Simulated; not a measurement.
# AlGe (doublet): B2PLYP, RPA-PBE over vertical spin and charge gaps, cc-pVTZ

How well do these functionals follow the top wave-function level for AlGe (doublet) over vertical spin and charge gaps?

Program: an electronic-structure code, Gaussian basis. Level of theory: cc-pVTZ, all electrons in the functionals, frozen cores in the correlation of double hybrids and RPA. These are calculated values, not measurements.

The runs, in order: B2PLYP, RPA-PBE, at charge 0, doublet; charge 0, quartet; charge 1, singlet; charge 1, triplet.

16 further runs of the same task are left out: 2 for a known fault of the program, 5 that didn't finish, 9 set aside as unsound or not needed.

**1. What is computed**

The geometry is a PBE0/def2-TZVP stationary point (not a proven minimum). No spin-orbit coupling is included. The filled d shell of Ge may be among the frozen orbitals whatever the setting's name suggests; the logs give the count.

2 atoms, charge 0, spin multiplicity 2.

Atoms are counted from 1 here; the program's logs count them from 0.

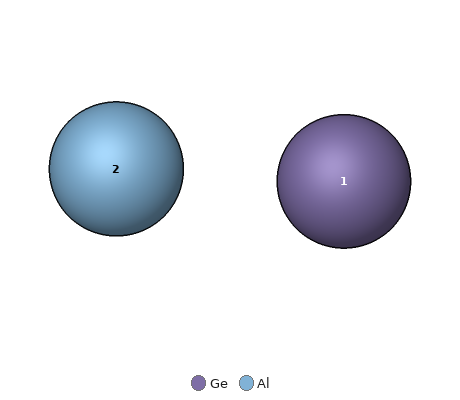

The geometry (germanium purple, aluminium light blue); atoms are numbered from 1 in the order of the file.

No dispersion term is added.

The geometry shown and the zero of energy belong to the point charge 0, doublet. The yardstick, UCCSD(T), and other wave-function levels (R restricted, U unrestricted, valence and pair active spaces) come from earlier runs.

**2. B2PLYP, charge 0, doublet**

File in.yaml:

```yaml
crystal:
  periodic: [false, false, false]
  atoms:
    - {symbol: Ge, position_ang: [0.000000, 0.000000, 0.000000]}
    - {symbol: Al, position_ang: [0.000000, 0.000000, 2.446378]}
basis:
  gaussian: {orbitals: cc-pVTZ}
magnetization: {spin_polarized: true, initial_magnetization: 1}
hamiltonian: {xc: {name: B2PLYP}}
correlation: {electrons: outside_noble_gas}
```

Run with:

```console
> dft run in.yaml --threads 1 --pin off --events-out ev --progress --plain --max-ram 2393MiB
```

What it wrote:

```text
Functional definition: B2PLYP
  name "B2PLYP"
  cite "Grimme, J. Chem. Phys. 124, 034108 (2006) doi:10.1063/1.2148954"
  cite "Becke, Phys. Rev. A 38, 3098 (1988) doi:10.1103/PhysRevA.38.3098"
  cite "Lee, Yang & Parr, Phys. Rev. B 37, 785 (1988) doi:10.1103/PhysRevB.37.785"
  parameter a = 0.53
  parameter c = 0.27
  exchange = (1 - a)*b88_x + a*exact_x
  correlation = (1 - c)*lyp_c + c*(mp2_os + mp2_ss)
508 factors; integrals over basis functions are off by at most 1.1e-3 eV
mean field evaluation 1: about -63096.7356 eV, gradient 8.1e0 eV
mean field evaluation 2: about -63096.7707 eV, gradient 8.1e0 eV
mean field evaluation 4: about -63097.6240 eV, gradient 1.7e0 eV
mean field evaluation 8: about -63097.6431 eV, gradient 1.7e-1 eV
mean field evaluation 16: about -63097.6583 eV, gradient 8.5e-2 eV
mean field evaluation 32: about -63098.6828 eV, gradient 9.5e-4 eV
mean field evaluation 64: about -63098.6319 eV, gradient 4.1e-1 eV
mean field evaluation 96: about -63098.6231 eV, gradient 2.2e-6 eV
mean field evaluation 128: about -63098.6496 eV, gradient 1.6e-1 eV
mean field evaluation 160: about -63098.6104 eV, gradient 5.3e-1 eV
mean field -63098.68278372 eV, -2318.8338224782 hartree, gradient 2.3e-8 eV, S^2 1.787795; 12 other end points of the search recorded, 0 dependent functions left out
19 core orbitals not correlated: weight in the atoms' cores, before any rotation towards them, 1.000 or more for the frozen orbitals, at most 0.000 for the correlated occupied ones
reference -63098.68289328 eV, -2318.8338265045 hartree; 4, 3 occupied and 54, 55 virtual orbitals, 508 factors
second order -3.83376559 eV of doubles, -0.00000000 eV of singles
Total energy: -63099.71800998 eV, -2318.8718663419 hartree
```

Wall time 32 s (1 thread of Arm Neoverse V1, shared host).

From the report: ⟨S²⟩ of the determinant 1.788 (pure doublet: 0.75). The determinant is far from a pure spin state, so its energy mixes those of several spin states (harmless only where they are near-degenerate, as at dissociation).

**3. B2PLYP, charge 0, quartet**

in.yaml: that of step 2 with these lines changed.

```diff
@@ -7,3 +7,3 @@
   gaussian: {orbitals: cc-pVTZ}
-magnetization: {spin_polarized: true, initial_magnetization: 1}
+magnetization: {spin_polarized: true, initial_magnetization: 3}
 hamiltonian: {xc: {name: B2PLYP}}
```

Launched as before.

What it wrote:

```text
Functional definition: B2PLYP
  name "B2PLYP"
  cite "Grimme, J. Chem. Phys. 124, 034108 (2006) doi:10.1063/1.2148954"
  cite "Becke, Phys. Rev. A 38, 3098 (1988) doi:10.1103/PhysRevA.38.3098"
  cite "Lee, Yang & Parr, Phys. Rev. B 37, 785 (1988) doi:10.1103/PhysRevB.37.785"
  parameter a = 0.53
  parameter c = 0.27
  exchange = (1 - a)*b88_x + a*exact_x
  correlation = (1 - c)*lyp_c + c*(mp2_os + mp2_ss)
508 factors; integrals over basis functions are off by at most 1.1e-3 eV
mean field evaluation 1: about -63098.4964 eV, gradient 5.6e0 eV
mean field evaluation 2: about -63098.5385 eV, gradient 5.6e0 eV
mean field evaluation 4: about -63098.9292 eV, gradient 1.3e0 eV
mean field evaluation 8: about -63098.9426 eV, gradient 4.7e-2 eV
mean field evaluation 16: about -63098.9427 eV, gradient 2.9e-4 eV
mean field -63098.94271450 eV, -2318.8433747583 hartree, gradient 4.4e-6 eV, S^2 3.758244; 0 other end points of the search recorded, 0 dependent functions left out
19 core orbitals not correlated: weight in the atoms' cores, before any rotation towards them, 1.000 or more for the frozen orbitals, at most 0.000 for the correlated occupied ones
reference -63098.94282541 eV, -2318.8433788344 hartree; 5, 2 occupied and 53, 56 virtual orbitals, 508 factors
second order -4.06471358 eV of doubles, -0.00000000 eV of singles
Total energy: -63100.04029808 eV, -2318.8837102110 hartree
```

Run time: 3.7 s. Hardware: 1 thread of Arm Neoverse V1, shared host.

From the report: ⟨S²⟩ of the determinant 3.758 (pure quartet: 3.75).

From charge 0, doublet: -7.4 kcal/mol.

**4. B2PLYP, charge 1, singlet**

in.yaml: that of step 3 with these lines changed.

```diff
@@ -7,3 +7,4 @@
   gaussian: {orbitals: cc-pVTZ}
-magnetization: {spin_polarized: true, initial_magnetization: 3}
+total_charge: 1
+magnetization: {spin_polarized: true, initial_magnetization: 0}
 hamiltonian: {xc: {name: B2PLYP}}
```

Launched as before.

What it wrote:

```text
Functional definition: B2PLYP
  name "B2PLYP"
  cite "Grimme, J. Chem. Phys. 124, 034108 (2006) doi:10.1063/1.2148954"
  cite "Becke, Phys. Rev. A 38, 3098 (1988) doi:10.1103/PhysRevA.38.3098"
  cite "Lee, Yang & Parr, Phys. Rev. B 37, 785 (1988) doi:10.1103/PhysRevB.37.785"
  parameter a = 0.53
  parameter c = 0.27
  exchange = (1 - a)*b88_x + a*exact_x
  correlation = (1 - c)*lyp_c + c*(mp2_os + mp2_ss)
508 factors; integrals over basis functions are off by at most 1.1e-3 eV
mean field evaluation 1: about -63089.3016 eV, gradient 1.0e1 eV
mean field evaluation 2: about -63089.3390 eV, gradient 1.0e1 eV
mean field evaluation 4: about -63090.5242 eV, gradient 1.4e0 eV
mean field evaluation 8: about -63090.5373 eV, gradient 2.2e-2 eV
mean field evaluation 16: about -63090.5374 eV, gradient 6.0e-5 eV
mean field evaluation 32: about -63091.3864 eV, gradient 7.8e-1 eV
mean field evaluation 64: about -63091.5115 eV, gradient 2.3e-1 eV
mean field evaluation 96: about -63091.3004 eV, gradient 1.9e-3 eV
mean field evaluation 128: about -63090.5374 eV, gradient 2.3e-6 eV
mean field evaluation 160: about -63091.5135 eV, gradient 4.5e-1 eV
mean field -63091.52567926 eV, -2318.5708037407 hartree, gradient 1.2e-6 eV, S^2 1.028600; 12 other end points of the search recorded, 0 dependent functions left out
19 core orbitals not correlated: weight in the atoms' cores, before any rotation towards them, 1.000 or more for the frozen orbitals, at most 0.000 for the correlated occupied ones
reference -63091.52579409 eV, -2318.5708079607 hartree; 3, 3 occupied and 55, 55 virtual orbitals, 508 factors
second order -3.10303225 eV of doubles, -0.00000000 eV of singles
Total energy: -63092.36361280 eV, -2318.6015972303 hartree
```

Wall time 38 s (1 thread of Arm Neoverse V1, shared host).

From the report: ⟨S²⟩ of the determinant 1.029 (pure singlet: 0.00). The determinant is far from a pure spin state, so its energy mixes those of several spin states (harmless only where they are near-degenerate, as at dissociation).

From charge 0, doublet: +169.6 kcal/mol.

**5. B2PLYP, charge 1, triplet**

in.yaml: that of step 4 with these lines changed.

```diff
@@ -8,3 +8,3 @@
 total_charge: 1
-magnetization: {spin_polarized: true, initial_magnetization: 0}
+magnetization: {spin_polarized: true, initial_magnetization: 2}
 hamiltonian: {xc: {name: B2PLYP}}
```

The command is unchanged.

What it wrote:

```text
Functional definition: B2PLYP
  name "B2PLYP"
  cite "Grimme, J. Chem. Phys. 124, 034108 (2006) doi:10.1063/1.2148954"
  cite "Becke, Phys. Rev. A 38, 3098 (1988) doi:10.1103/PhysRevA.38.3098"
  cite "Lee, Yang & Parr, Phys. Rev. B 37, 785 (1988) doi:10.1103/PhysRevB.37.785"
  parameter a = 0.53
  parameter c = 0.27
  exchange = (1 - a)*b88_x + a*exact_x
  correlation = (1 - c)*lyp_c + c*(mp2_os + mp2_ss)
508 factors; integrals over basis functions are off by at most 1.1e-3 eV
mean field evaluation 1: about -63090.2435 eV, gradient 1.0e1 eV
mean field evaluation 2: about -63090.2898 eV, gradient 1.0e1 eV
mean field evaluation 4: about -63091.4910 eV, gradient 1.4e0 eV
mean field evaluation 8: about -63091.5175 eV, gradient 1.7e-1 eV
mean field evaluation 16: about -63091.5233 eV, gradient 1.1e-3 eV
mean field evaluation 32: about -63091.6339 eV, gradient 5.4e-1 eV
mean field evaluation 64: about -63091.6535 eV, gradient 5.2e-2 eV
mean field -63091.65559312 eV, -2318.5755779872 hartree, gradient 1.4e-6 eV, S^2 2.016422; 4 other end points of the search recorded, 0 dependent functions left out
19 core orbitals not correlated: weight in the atoms' cores, before any rotation towards them, 1.000 or more for the frozen orbitals, at most 0.000 for the correlated occupied ones
reference -63091.65570832 eV, -2318.5755822205 hartree; 4, 2 occupied and 54, 56 virtual orbitals, 508 factors
second order -3.21940315 eV of doubles, -0.00000000 eV of singles
Total energy: -63092.52494717 eV, -2318.6075261591 hartree
```

It took 16 s on 1 thread of Arm Neoverse V1, shared host.

From the report: ⟨S²⟩ of the determinant 2.016 (pure triplet: 2.00).

From charge 0, doublet: +165.9 kcal/mol.

**6. RPA-PBE, charge 0, doublet**

File in.yaml:

```yaml
crystal:
  periodic: [false, false, false]
  atoms:
    - {symbol: Ge, position_ang: [0.000000, 0.000000, 0.000000]}
    - {symbol: Al, position_ang: [0.000000, 0.000000, 2.446378]}
basis:
  gaussian: {orbitals: cc-pVTZ}
magnetization: {spin_polarized: true, initial_magnetization: 1}
hamiltonian: {xc: {name: PBE}}
correlation: {method: rpa, electrons: outside_noble_gas}
```

The command is unchanged.

What it wrote:

```text
Functional definition: PBE
  name "PBE"
  cite "Perdew, Burke & Ernzerhof, Phys. Rev. Lett. 77, 3865 (1996) doi:10.1103/PhysRevLett.77.3865"
  parent pbe
  parameter kappa = 0.804
  parameter beta = 0.06672455060314922
  exchange = pbe_x(kappa = kappa, mu = beta*pi^2/3)
  correlation = pbe_c(beta = beta)
508 factors; integrals over basis functions are off by at most 1.1e-3 eV
mean field evaluation 1: about -63098.9098 eV, gradient 1.5e1 eV
mean field evaluation 2: about -63098.9080 eV, gradient 1.5e1 eV
mean field evaluation 4: about -63100.5568 eV, gradient 9.6e0 eV
mean field evaluation 8: about -63100.7871 eV, gradient 6.7e0 eV
mean field evaluation 16: about -63101.9334 eV, gradient 7.1e-1 eV
mean field evaluation 32: about -63102.0043 eV, gradient 2.6e-1 eV
mean field evaluation 64: about -63101.3402 eV, gradient 1.0e-3 eV
mean field evaluation 96: about -63101.3445 eV, gradient 3.6e-1 eV
mean field evaluation 128: about -63101.9516 eV, gradient 3.5e-1 eV
mean field evaluation 160: about -63101.9350 eV, gradient 4.0e-1 eV
mean field evaluation 192: about -63101.9675 eV, gradient 1.6e-1 eV
mean field -63102.00337498 eV, -2318.9558519564 hartree, gradient 1.6e-6 eV, S^2 1.765882; 13 other end points of the search recorded, 0 dependent functions left out
19 core orbitals not correlated: weight in the atoms' cores, before any rotation towards them, 0.999 or more for the frozen orbitals, at most 0.000 for the correlated occupied ones
reference -63055.77298150 eV, -2317.2569163321 hartree; 4, 3 occupied and 54, 55 virtual orbitals, 508 factors
Total energy: -63062.66017079 eV, -2317.5100158701 hartree
```

Run time: 30 s. Hardware: 1 thread of Arm Neoverse V1, shared host.

From the report: ⟨S²⟩ of the determinant 1.766 (pure doublet: 0.75). The determinant is far from a pure spin state, so its energy mixes those of several spin states (harmless only where they are near-degenerate, as at dissociation).

**7. RPA-PBE, charge 0, quartet**

in.yaml: that of step 6 with these lines changed.

```diff
@@ -7,3 +7,3 @@
   gaussian: {orbitals: cc-pVTZ}
-magnetization: {spin_polarized: true, initial_magnetization: 1}
+magnetization: {spin_polarized: true, initial_magnetization: 3}
 hamiltonian: {xc: {name: PBE}}
```

The command is unchanged.

What it wrote:

```text
Functional definition: PBE
  name "PBE"
  cite "Perdew, Burke & Ernzerhof, Phys. Rev. Lett. 77, 3865 (1996) doi:10.1103/PhysRevLett.77.3865"
  parent pbe
  parameter kappa = 0.804
  parameter beta = 0.06672455060314922
  exchange = pbe_x(kappa = kappa, mu = beta*pi^2/3)
  correlation = pbe_c(beta = beta)
508 factors; integrals over basis functions are off by at most 1.1e-3 eV
mean field evaluation 1: about -63101.4862 eV, gradient 1.0e1 eV
mean field evaluation 2: about -63101.4841 eV, gradient 1.0e1 eV
mean field evaluation 4: about -63101.5493 eV, gradient 9.5e0 eV
mean field evaluation 8: about -63102.3143 eV, gradient 1.3e-1 eV
mean field evaluation 16: about -63102.3146 eV, gradient 8.3e-6 eV
mean field -63102.31455304 eV, -2318.9672875393 hartree, gradient 8.2e-6 eV, S^2 3.751663; 0 other end points of the search recorded, 0 dependent functions left out
19 core orbitals not correlated: weight in the atoms' cores, before any rotation towards them, 0.999 or more for the frozen orbitals, at most 0.000 for the correlated occupied ones
reference -63056.11519949 eV, -2317.2694926112 hartree; 5, 2 occupied and 53, 56 virtual orbitals, 508 factors
Total energy: -63062.93962214 eV, -2317.5202855178 hartree
```

Run time: 2.6 s. Hardware: 1 thread of Arm Neoverse V1, shared host.

From the report: ⟨S²⟩ of the determinant 3.752 (pure quartet: 3.75).

From charge 0, doublet: -6.4 kcal/mol.

**8. RPA-PBE, charge 1, singlet**

in.yaml: that of step 7 with these lines changed.

```diff
@@ -7,3 +7,4 @@
   gaussian: {orbitals: cc-pVTZ}
-magnetization: {spin_polarized: true, initial_magnetization: 3}
+total_charge: 1
+magnetization: {spin_polarized: true, initial_magnetization: 0}
 hamiltonian: {xc: {name: PBE}}
```

The command is unchanged.

What it wrote:

```text
Functional definition: PBE
  name "PBE"
  cite "Perdew, Burke & Ernzerhof, Phys. Rev. Lett. 77, 3865 (1996) doi:10.1103/PhysRevLett.77.3865"
  parent pbe
  parameter kappa = 0.804
  parameter beta = 0.06672455060314922
  exchange = pbe_x(kappa = kappa, mu = beta*pi^2/3)
  correlation = pbe_c(beta = beta)
508 factors; integrals over basis functions are off by at most 1.1e-3 eV
mean field evaluation 1: about -63089.8527 eV, gradient 1.8e1 eV
mean field evaluation 2: about -63089.8489 eV, gradient 1.8e1 eV
mean field evaluation 4: about -63092.0888 eV, gradient 1.0e1 eV
mean field evaluation 8: about -63093.0202 eV, gradient 8.1e0 eV
mean field evaluation 16: about -63093.8261 eV, gradient 7.1e-2 eV
mean field evaluation 32: about -63094.5115 eV, gradient 1.2e-5 eV
mean field evaluation 64: about -63094.1602 eV, gradient 4.8e0 eV
mean field evaluation 96: about -63093.8202 eV, gradient 4.7e-6 eV
mean field evaluation 128: about -63094.4428 eV, gradient 1.3e-4 eV
mean field evaluation 160: about -63093.1858 eV, gradient 9.2e-3 eV
mean field evaluation 192: about -63094.4577 eV, gradient 4.3e-1 eV
mean field evaluation 224: about -63094.5114 eV, gradient 6.6e-2 eV
mean field evaluation 256: about -63093.2640 eV, gradient 7.9e-1 eV
mean field evaluation 288: about -63094.5107 eV, gradient 1.4e-1 eV
mean field evaluation 320: about -63094.5107 eV, gradient 2.6e-2 eV
mean field -63094.51147678 eV, -2318.6805297759 hartree, gradient 2.7e-6 eV, S^2 1.010066; 16 other end points of the search recorded, 0 dependent functions left out
19 core orbitals not correlated: weight in the atoms' cores, before any rotation towards them, 0.999 or more for the frozen orbitals, at most 0.000 for the correlated occupied ones
reference -63048.57633722 eV, -2316.9924445328 hartree; 3, 3 occupied and 55, 55 virtual orbitals, 508 factors
Total energy: -63055.02201845 eV, -2317.2293189492 hartree
```

It took 53 s on 1 thread of Arm Neoverse V1, shared host.

From the report: ⟨S²⟩ of the determinant 1.010 (pure singlet: 0.00). The determinant is far from a pure spin state, so its energy mixes those of several spin states (harmless only where they are near-degenerate, as at dissociation).

From charge 0, doublet: +176.1 kcal/mol.

**9. RPA-PBE, charge 1, triplet**

in.yaml: that of step 8 with these lines changed.

```diff
@@ -8,3 +8,3 @@
 total_charge: 1
-magnetization: {spin_polarized: true, initial_magnetization: 0}
+magnetization: {spin_polarized: true, initial_magnetization: 2}
 hamiltonian: {xc: {name: PBE}}
```

Same command.

What it wrote:

```text
Functional definition: PBE
  name "PBE"
  cite "Perdew, Burke & Ernzerhof, Phys. Rev. Lett. 77, 3865 (1996) doi:10.1103/PhysRevLett.77.3865"
  parent pbe
  parameter kappa = 0.804
  parameter beta = 0.06672455060314922
  exchange = pbe_x(kappa = kappa, mu = beta*pi^2/3)
  correlation = pbe_c(beta = beta)
508 factors; integrals over basis functions are off by at most 1.1e-3 eV
mean field evaluation 1: about -63090.9361 eV, gradient 1.7e1 eV
mean field evaluation 2: about -63090.9346 eV, gradient 1.7e1 eV
mean field evaluation 4: about -63094.4911 eV, gradient 5.5e0 eV
mean field evaluation 8: about -63094.7338 eV, gradient 3.5e-1 eV
mean field evaluation 16: about -63094.7353 eV, gradient 4.0e-4 eV
mean field evaluation 32: about -63094.6014 eV, gradient 2.9e-6 eV
mean field evaluation 64: about -63094.7348 eV, gradient 1.2e-1 eV
mean field evaluation 96: about -63094.7238 eV, gradient 3.0e-1 eV
mean field evaluation 128: about -63094.5859 eV, gradient 8.2e-1 eV
mean field evaluation 160: about -63094.7343 eV, gradient 9.7e-2 eV
mean field -63094.73533341 eV, -2318.6887563553 hartree, gradient 6.1e-6 eV, S^2 2.013302; 8 other end points of the search recorded, 0 dependent functions left out
19 core orbitals not correlated: weight in the atoms' cores, before any rotation towards them, 0.999 or more for the frozen orbitals, at most 0.000 for the correlated occupied ones
reference -63048.85280823 eV, -2317.0026046553 hartree; 4, 2 occupied and 54, 56 virtual orbitals, 508 factors
Total energy: -63055.22494721 eV, -2317.2367764434 hartree
```

Run time: 19 s. Hardware: 1 thread of Arm Neoverse V1, shared host.

From the report: ⟨S²⟩ of the determinant 2.013 (pure triplet: 2.00).

From charge 0, doublet: +171.5 kcal/mol.

**10. Against the wave-function levels**

No level is safe as a reference over these points; UCCSD(T) serves as a yardstick only. It comes from earlier runs at the same points. Energies in kcal/mol, counted from charge 0, doublet; blanks weren't run or aren't comparable.

```tsv
level	doublet to quartet	ionisation to the singlet cation	ionisation to the triplet cation
UCCSD(T)	-9.2	171.7	166.6
B2PLYP	-7.4	169.6	165.9
RPA-PBE	-6.4	176.1	171.5
```

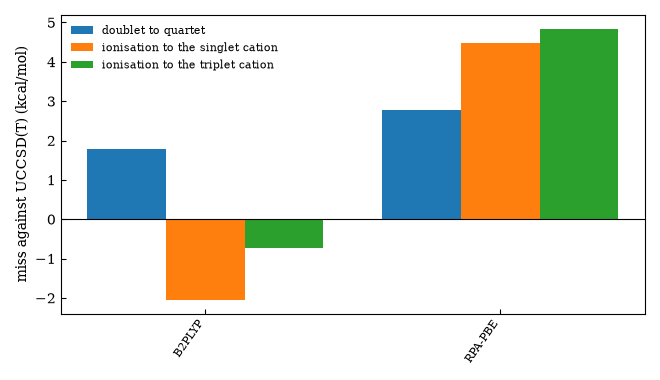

Misses of the gaps against UCCSD(T).

Largest miss and mean time a point (UCCSD(T) took 54 s a point; shared hosts):

```tsv
level	largest miss (kcal/mol)	where	time a point
B2PLYP	-2.1	ionisation to the singlet cation	22 s
RPA-PBE	+4.8	ionisation to the triplet cation	26 s
```

**11. Outcome**

| quantity | value |
| --- | --- |
| doublet to quartet, UCCSD(T) | -9.2 kcal/mol |
| ionisation to the singlet cation, UCCSD(T) | 171.7 kcal/mol |
| ionisation to the triplet cation, UCCSD(T) | 166.6 kcal/mol |
| largest miss, B2PLYP | -2.1 kcal/mol (ionisation to the singlet cation) |
| largest miss, RPA-PBE | +4.8 kcal/mol (ionisation to the triplet cation) |

**Reading.** Of the functionals, B2PLYP keep the smallest largest miss at the points compared (at most 2.1 kcal/mol) and RPA-PBE strays most (4.8 kcal/mol, at ionisation to the triplet cation). B2PLYP, RPA-PBE clearly break the spin symmetry at some points (⟨S²⟩ up to 1.04 above the pure value), so energy there is bought with a mixed spin. Functionals and the yardstick converge differently with the basis, so part of each miss in cc-pVTZ is the basis. The yardstick itself may be off where one determinant is a poor start.
